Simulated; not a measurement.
# Bi (R-3m, 2 atoms in the cell): free strain along c against strain, fitted and tested on a withheld row

The database entry behind the starting cell lists a temperature near 78 K, so it need not match the best structure at ambient conditions.

System: Bi (R-3m, 2 atoms in the cell), 2 Bi in the cell. From the study “Bi (R-3m, 2 atoms in the cell) under biaxial strain in the (0001) plane, that of a and b”.

Method: DFT PBEsol, scalar-relativistic, plane waves, PAW; PAW set soft_1. Settings shared by all rows: cutoff 420 eV, 12×12×12 k-mesh. Spin-orbit coupling is left out, which can matter for the heavy elements here. The PAW files were made for PBE; the program adapts parts of them to the functional of the run, but their partial waves stay those of PBE, an approximation that was not tested in this session. Only the zone centre was solved, so an instability at another wavevector cannot show here.

Stress is positive in compression; energies are extrapolated to zero smearing, and E0 is that at rest; the edges not held and the atoms are relaxed in each cell; all runs use 12×12×12 k points and Methfessel-Paxton smearing of 0.2 eV.

Computed values, one withheld:

| strain (%) | free strain along c (%) |
| --- | --- |
| -4 | 5.53 |
| -3 | 4.02 |
| -2 | 2.59 |
| -1 | 1.25 |
| 0 | 0.00 |
| 1 | -1.21 |
| 2 | -2.40 |
| 3 | -3.60 |
| 4 | ? |

Fit the rows given and predict the free strain along c at strain = 4 %.

**Law.** A free edge answers a strain in proportion at first, so a cubic holds the ratio and its change. In symbols, y = c0 + c1 x + c2 x² + c3 x³, both in %, with free strain along c in %.

**Fit.** Least squares on 8 rows gives c0 = 0.0012338, c1 = -1.234, c2 = 0.022684 and c3 = -0.0036869.

| strain (%) | computed | fit | computed − fit |
| --- | --- | --- | --- |
| -4 | 5.53 | 5.536 | -0.006 |
| -3 | 4.02 | 4.007 | 0.013 |
| -2 | 2.59 | 2.589 | 0.001 |
| -1 | 1.25 | 1.262 | -0.012 |
| 0 | 0.00 | 0.001 | -0.001 |
| 1 | -1.21 | -1.214 | 0.004 |
| 2 | -2.40 | -2.406 | 0.006 |
| 3 | -3.60 | -3.596 | -0.004 |

At zero strain the ratio is −c1 = 1.23, the biaxial relaxation ratio of this plane.

**Prediction.** At strain = 4 % the law predicts -4.808 %. The computed value is -4.86 %, 0.052 below the prediction (1.1 % of it). The row lies beyond the fitted rows, so this is an extrapolation. The miss is 7.3 times the rms residual of the fit, 0.007.

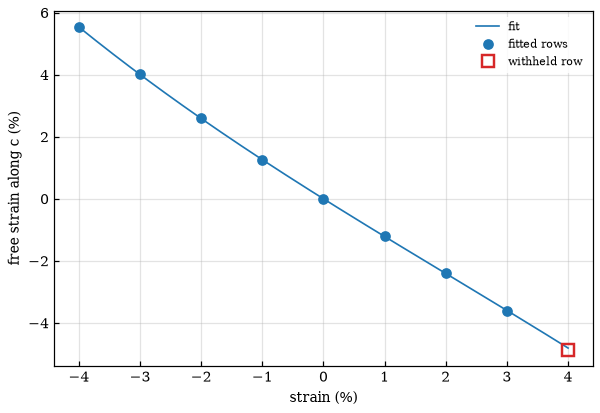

The rows, the fitted law and the withheld row.

Wall times in the study that this comes from, which may hold more runs than are used here (PBEsol, Bi, 2 atoms, k-mesh 12×12×12, cutoff 420 eV), all on 4 threads of Arm Neoverse V1, shared host:

| run | runs | wall time |
| --- | --- | --- |
| cell relaxation | 10 | 13 to 23 s each |
| DFPT phonons | 9 | 42 to 50 s each |

[Hosts, paths, dates, database ids (printed as entryN), source tags and the programs' standing remarks are cut or masked in the printed files.]
